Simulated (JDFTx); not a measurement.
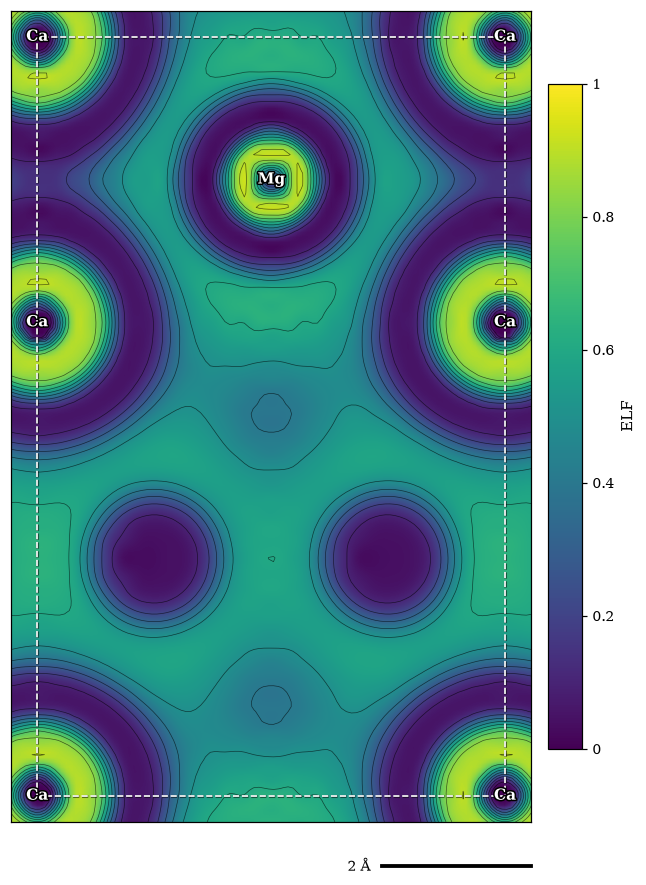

CaMg₂. ELF on the (010) plane of the conventional cell.

Space group P6₃/mmc.

These are results of Kohn-Sham DFT of a periodic cell, PBEsol, PseudoDojo-SR-PBEsol-0.4.1-standard (JDFTx 1.7.0 (patched build)), not measurements.

Core electrons are replaced by pseudopotentials, and the valence fields are smoothed inside the atomic spheres.

```
CELL_PARAMETERS angstrom
6.26130 0.00000 0.00000
-3.13065 5.42244 0.00000
0.00000 0.00000 10.15730
ATOMIC_POSITIONS crystal
Ca 0.66667 0.33333 0.93810
Ca 0.33333 0.66667 0.43810
Ca 0.66667 0.33333 0.56190
Ca 0.33333 0.66667 0.06190
Mg 0.66258 0.83129 0.75000
Mg 0.83129 0.16871 0.25000
Mg 0.16871 0.33742 0.75000
Mg 0.33742 0.16871 0.25000
Mg 0.16871 0.83129 0.75000
Mg 0.83129 0.66258 0.25000
Mg 0.00000 0.00000 0.50000
Mg 0.00000 0.00000 0.00000
```

**Describe what can be read from this map.**

- The plane passes through Ca and Mg nuclei.
- Atoms just off the plane (Mg, 0.9 Å away) can leave unmarked features too.
- Ca–Ca (3.82 Å): the ELF is about 0.15 at the midpoint: no localised pair shows between them.
- The features right at Ca lie inside the core regions, where the map follows smoothed inner orbitals and isn't to be read closely.

Timing: the PBEsol single point behind this (12 atoms in its input) took 17 min of wall time on one thread of AMD EPYC 9R45 (Zen 5). Launch command: `jdftx -c 1 -i CaMg2.in -o CaMg2.out`. The host was shared with other jobs, which can slow a run.
